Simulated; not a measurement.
# ReSe2 (layers cut from the bulk crystal): band gap by G0W0 on PBEsol

How far does one-shot GW move the PBEsol gap of ReSe2 (layers cut from the bulk crystal)?

Method: PBEsol, then G0W0 on it, plane waves, PAW.

### 1. The structure

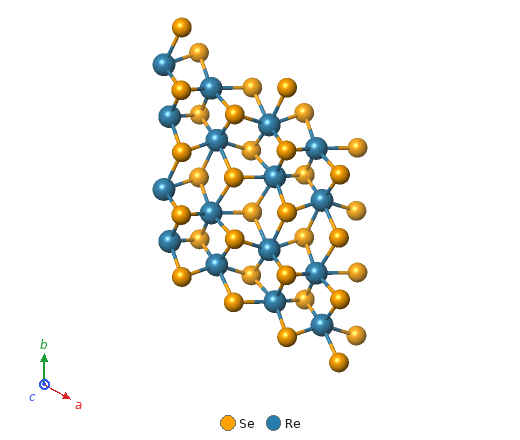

The cell as given, from above (selenium orange, rhenium blue). 2×2×1 cells are drawn. Some periodic images of atoms are drawn too.

The cell holds 12 atoms: 8 Se and 4 Re. Cell: a = 6.517 Å, b = 6.706 Å, c = 30.800 Å, α = 90.0°, β = 90.0°, γ = 119.8°. It derives from ReSe2. Vacuum lies along c.

The structure was relaxed with PBEsol-D3(BJ). The runs that relaxed it are not among those shown. Spin-orbit coupling is left out unless a step names it. The Coulomb interaction is cut off across the vacuum.

### 2. The PBEsol band structure

The cheap functional maps the bands first; the places of the edges decide which points the dearer methods must see.

This step: DFT, PBEsol, plane waves, PAW; PAW set soft_1.

File input.yaml:

```yaml
crystal:
  lattice:
    - [6.5168608899, -0.0687736726, 0.0]
    - [-3.2676615932, 5.8562068864, 0.0]
    - [0.0, 0.0, 30.8]
  atoms:
    - { symbol: Se, position: [0.9771816701, 0.3358341485, 0.445517196] }
    - { symbol: Se, position: [0.4865001905, 0.3878911192, 0.4386807865] }
    - { symbol: Se, position: [0.9872324562, 0.8465775793, 0.4594047552] }
    - { symbol: Se, position: [0.4805923478, 0.8814252825, 0.4536492854] }
    - { symbol: Re, position: [0.2021173185, 0.234041881, 0.4993166992] }
    - { symbol: Re, position: [0.6500650875, 0.2616883945, 0.497913531] }
    - { symbol: Re, position: [0.1481542775, 0.6246665988, 0.502086469] }
    - { symbol: Re, position: [0.5961020465, 0.6523131123, 0.5006833008] }
    - { symbol: Se, position: [0.8109869088, 0.039777414, 0.5405952448] }
    - { symbol: Se, position: [0.3176270172, 0.0049297109, 0.5463507146] }
    - { symbol: Se, position: [0.3117191745, 0.4984638741, 0.5613192135] }
    - { symbol: Se, position: [0.8210376949, 0.5505208449, 0.554482804] }
  periodic: [true, true, false]
kpoints:
  mp_grid: { grid: [4, 4, 1] }
  band_path:
    path:
      - [0, 0, 0]
      - [0.5, 0, 0]
      - [0.3333333333333, 0.3333333333333, 0]
      - [0, 0, 0]
    npoints: 10
hamiltonian:
  xc: pbesol
  pseudopotentials: { kind: paw, paw: { folder: soft_1 }, xc_functional: pbe }
scf:
  occupations: { method: fermi_dirac, width: 0.02 }
  n_extra_bands: 8
output:
  eigenvalues: true
  write_density: true
  write_potential: true
  elf: true
  volumetric_format: npy
```

Run with:

```console
$ dft run input.yaml --threads 4 --pin off --max-ram 17510MiB --backend cpu --events-out ev --progress --plain --runs-dir out
```

Numbers of over 12 decimals in the logs are rounded to 6 here.

Log:

```text
scf.n_extra_bands = 8 over 94 filled bands (N_el = 188.0): the run solves 102 bands
Engine: dft, aarch64-unknown-linux-gnu
Pseudopotentials: kind: paw
Pseudopotential: Se, paw, valence charge 16, recommended cutoff 420 eV (normal), soft_1/Se.paw
Pseudopotential: Re, paw, valence charge 15, recommended cutoff 420 eV (normal), soft_1/Re.paw
Functional definition: PBEsol
  exchange = pbesol_x
  correlation = pbesol_c
Crystal: 12 atoms, lattice volume = 1168.532 Å³
Basis set: ecut = 420 eV, 22787 PW (Γ)
Bands: 102, of which v1, the nominal top of the filled ones, is band 94 counted from 1 (93 counted from 0)
Symmetry: 2 space group operations
Space group: P-1 (ITA 2), of the structure as read, at distance tolerance 1.1e-4 Å
k-points: 10 of 16
Non-local potential: Se, projectors of the file, l = 0: 2, l = 1: 2, l = 2: 3, l = 3: 1
Non-local potential: Re, projectors of the file, l = 0: 3, l = 1: 2, l = 2: 2, l = 3: 1
PAW form: soft (Blöchl's): semilocal exchange-correlation on the pseudo side does not see the compensation charge
PAW frozen core: Se, regenerated for the run's functional, and the local potential with it (the file was generated under x = pbe(κ = 0.804, μ = 0.219515), c = pbe(β = 0.066725))
PAW frozen core: Re, regenerated for the run's functional, and the local potential with it (the file was generated under x = pbe(κ = 0.804, μ = 0.219515), c = pbe(β = 0.066725))
PAW one-centre angular grid: Se, 590 points (default); XC on 64 Gauss nodes
PAW one-centre angular grid: Re, 590 points (default); XC on 64 Gauss nodes
Initial density: superposition of atomic densities (neutral atoms: chi_scale 0, normalization atom)
Initial wavefunctions: pseudopotential atomic-orbital guess
Functional: x = pbesol(κ = 0.804, μ = 0.123457), c = pbesol(β = 0.046)
SCF iter   1: F=—  HF=-86353.826932 eV  |F-HF|=—  |Δ(HF+E_count)|=         —  Δρ=1.65e-2  dr2=7.15e0  ethr=3.10e-3  ⟨swp⟩=11.8  Hψ=5344  notcnv=0
preconditioner: auto → Resta (q_TF=auto, 2.012 Å⁻¹)  ε∞=2.6  [insulator: Δε(μ)=1.463 eV  Ē_g=7.489 eV  σ=0.020 eV  W_gap=1.00  n_scr=158 (ndim 8)  ℏωp=9.5 eV  f_vac=0.771  D(μ)=0.00/eV (n_scr^D=0)  ε∞_Penn≈2.6  vacuum switching on, ρ_ref=4.1e-3 e/Å³]
SCF iter   2: F=—  HF=-86352.574470 eV  |F-HF|=—  |Δ(HF+E_count)|=    1.25e0  Δρ=1.25e-2  dr2=2.59e0  ethr=3.10e-3  ⟨swp⟩=4.0  Hψ=2039  notcnv=0  defer=24
SCF iter   3: F=—  HF=-86352.310618 eV  |F-HF|=—  |Δ(HF+E_count)|=   2.64e-1  Δρ=6.56e-3  dr2=1.44e0  ethr=1.38e-3  ⟨swp⟩=5.6  Hψ=1921  notcnv=0  defer=26
SCF iter   4: F=—  HF=-86352.104057 eV  |F-HF|=—  |Δ(HF+E_count)|=   2.07e-1  Δρ=2.53e-3  dr2=1.29e-1  ethr=7.64e-4  ⟨swp⟩=3.2  Hψ=1738  notcnv=0  defer=24
SCF iter   5: F=—  HF=-86352.090953 eV  |F-HF|=—  |Δ(HF+E_count)|=   1.31e-2  Δρ=1.43e-3  dr2=4.32e-2  ethr=6.88e-5  ⟨swp⟩=4.6  Hψ=2124  notcnv=0  defer=22
SCF iter   6: F=—  HF=-86352.089351 eV  |F-HF|=—  |Δ(HF+E_count)|=   1.60e-3  Δρ=6.33e-4  dr2=7.89e-3  ethr=2.30e-5  ⟨swp⟩=2.3  Hψ=1242  notcnv=0  defer=22
SCF iter   7: F=—  HF=-86352.090560 eV  |F-HF|=—  |Δ(HF+E_count)|=   1.21e-3  Δρ=1.41e-4  dr2=2.52e-4  ethr=4.20e-6  ⟨swp⟩=3.2  Hψ=1889  notcnv=0  defer=22
SCF iter   8: F=—  HF=-86352.090847 eV  |F-HF|=—  |Δ(HF+E_count)|=   2.87e-4  Δρ=5.78e-5  dr2=8.38e-5  ethr=1.34e-7  ⟨swp⟩=3.1  Hψ=2259  notcnv=0  defer=22
SCF iter   9: F=—  HF=-86352.090836 eV  |F-HF|=—  |Δ(HF+E_count)|=   1.13e-5  Δρ=2.54e-5  dr2=2.01e-5  ethr=4.46e-8  ⟨swp⟩=3.0  Hψ=1725  notcnv=0  defer=22
SCF iter  10: F=—  HF=-86352.090834 eV  |F-HF|=—  |Δ(HF+E_count)|=   1.30e-6  Δρ=4.40e-6  dr2=5.61e-7  ethr=1.07e-8  ⟨swp⟩=3.2  Hψ=1664  notcnv=0  defer=22
SCF iter  11: F=—  HF=-86352.090834 eV  |F-HF|=—  |Δ(HF+E_count)|=   1.94e-7  Δρ=2.85e-6  dr2=2.78e-7  ethr=5.32e-11  ⟨swp⟩=17.8  Hψ=4695  notcnv=0
SCF iter  12: F=—  HF=-86352.090834 eV  |F-HF|=—  |Δ(HF+E_count)|=   1.80e-8  Δρ=1.78e-6  dr2=1.16e-7  ethr=1.48e-10  ⟨swp⟩=2.0  Hψ=1286  notcnv=0
SCF iter  13: F=-86352.090834 eV  HF=-86352.090834 eV  |F-HF|=1.51e-8  |Δ(HF+E_count)|=   3.90e-9  Δρ=8.24e-7  dr2=2.06e-8  ethr=5.32e-11  ⟨swp⟩=3.0  Hψ=2211  notcnv=0
SCF 1 converged in 13 iterations: F = -86352.090834 eV  dr2 = 2.06e-8
  greatest PAW one-centre occupation: 1.000 electrons in one spin orbital (limit 2), on the Se atom at site 10 (counted from 0), in its partial waves of l = 2
NSCF: frozen V_eff on 31 k-points
WARN: The output density's exchange-correlation potential varies sharply where the density is thin. Do not read a vacuum level from v_tot or v_xc, or from such a field of the output density. On a cell that repeats whose density bears no net charge and no dipole along the vacuum's axis use v_es (v_loc + v_h of the components); under efield.dipole_correction with no amplitude use v_es + v_field, which holds any externa [...]
SCF converged after 13 iterations
Free energy (F): -86352.090834 eV
Harris-Foulkes:  -86352.090834 eV  (|F-HF|=1.51e-8)
Internal energy: -86352.090834 eV  (E = F + TS)
E sigma→0 (E₀):  -86352.090834 eV
Fermi energy:    -4.441500 eV
--- Per-component energies (eV) ---
  E_band       = -6822.503438
  E_kinetic    = 2987.608151
  E_local      = -538493.913110  (includes V_loc(G=0)·N_el)
  E_nonlocal   = -2486.519048
  E_hartree    = 267592.795717
  E_xc         = -2095.612316
  E_vxc        = -1885.598712  (∫ρ·V_xc dr)
  E_paw        = -50995.994381  (= ΣΔE_a)
  E_vpaw       = -2129.660512  (= ΣTr[D̂ρ^β])
  E_aug_tail   = -0.002718  (compensation charges beyond the density's cutoff)
  E_ewald      = 237130.545951
  E_core_change = 9.000921  (= ΣΔE_core)
  E_smearing   = -0.000000  (= −TS)
  E_closure    = -0.000000  (closes the sum)
  Σ components = -86352.090834   (vs F -86352.090834, Δ=0.00e0)
--- Band table (eV; the first three rows and the last of 10) ---
  k-point 0: bands = [... 90 lower, -5.5582, -5.5538, -5.1505, -5.1014, -3.7783, -3.1952, -3.0546, -2.9867, ... 4 higher]
  k-point 1: bands = [... 90 lower, -5.8528, -5.7900, -5.3090, -5.1383, -3.7569, -3.2857, -3.1619, -3.0272, ... 4 higher]
  k-point 2: bands = [... 90 lower, -6.0543, -5.8770, -5.5518, -5.1781, -3.7087, -3.4379, -3.2736, -3.1962, ... 4 higher]
  k-point 9: bands = [... 90 lower, -6.0135, -5.9302, -5.6163, -5.5686, -3.6166, -3.3437, -3.2951, -3.1560, ... 4 higher]
```

Elapsed: 68 s, on 4 threads of Arm Neoverse V2, shared host; peak memory 3.8 GiB.

Reading the cycles: dr2 is the Hartree energy of the density residual (eV), the measure of convergence; HF is the Harris–Foulkes estimate of the energy, which meets the free energy F at convergence.

Numbers from this step:

| Quantity | Value |
| --- | --- |
| filled bands | 94 |
| gap | 1.292 eV |
| valence top at | k = (0.100, 0.000, 0.000) |
| conduction bottom at | Γ |
| least direct gap | 1.315 eV |
| cell height | 30.80 Å |
| thickness between outer atoms | 3.777 Å |
| ionisation potential (top face) | 5.070 eV |
| electron affinity (top face) | 3.778 eV |

The gap is indirect, with the least direct gap 0.02 eV higher.

Electronic bands along the path, in eV, zero at the top of the highest nominally filled band:

| point | band 91 | band 92 | band 93 | band 94 | band 95 | band 96 | band 97 | band 98 |
| --- | --- | --- | --- | --- | --- | --- | --- | --- |
| Γ | -0.49 | -0.48 | -0.08 | -0.03 | 1.29 | 1.87 | 2.02 | 2.08 |
| M | -0.77 | -0.69 | -0.65 | -0.39 | 1.53 | 1.58 | 1.59 | 1.72 |
| K | -0.98 | -0.69 | -0.58 | -0.50 | 1.37 | 1.47 | 1.77 | 1.95 |
| Γ | -0.49 | -0.48 | -0.08 | -0.03 | 1.29 | 1.87 | 2.02 | 2.08 |

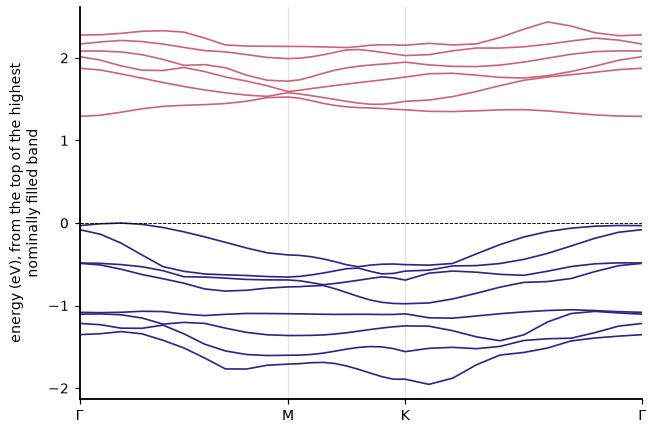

Electronic bands along the path; lines of filled and empty bands in two colours.

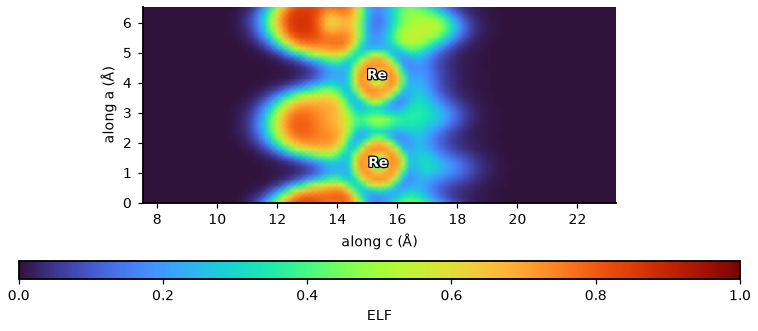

ELF in the ca plane at fractional y = 0.234, with atoms of Re within 0.2 Å of it. It is the smooth field of the valence electrons, not physical close to the nuclei. The far vacuum is left out of the map.

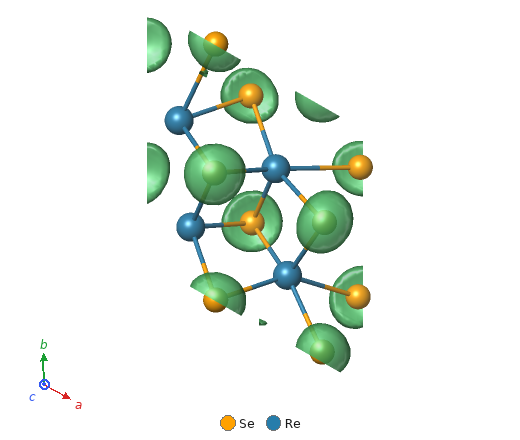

Surface of ELF = 0.82.

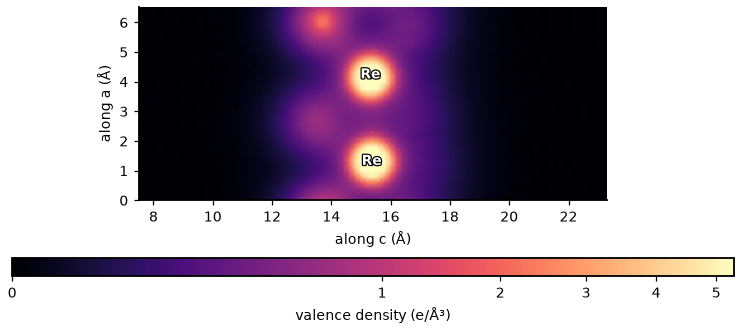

Valence density in the ca plane at fractional y = 0.234, with atoms of Re within 0.2 Å of it. It is the smooth field of the valence electrons, not physical close to the nuclei. The colour scale is stretched toward low values. The far vacuum is left out of the map.

[end of part 1 of 2]

[Paths, hosts, dates, memory and timing lines, banners, echoed tables and standing remarks are left out of the program output.]

[Logs are printed without paths, hosts, clocks, repeated set-up lines and the standing remarks that a program may print on its own settings, such as how far it seeks lower states.]

[Runs of the session that timed out or met a known fault of the program may be left out.]

[Cells called generated may have been cut or substituted from an entry of the Crystallography Open Database or the Materials Project.]

[Hosts, paths, dates, database ids (printed as entryN), source tags and the programs' standing remarks are cut or masked in the printed files.]
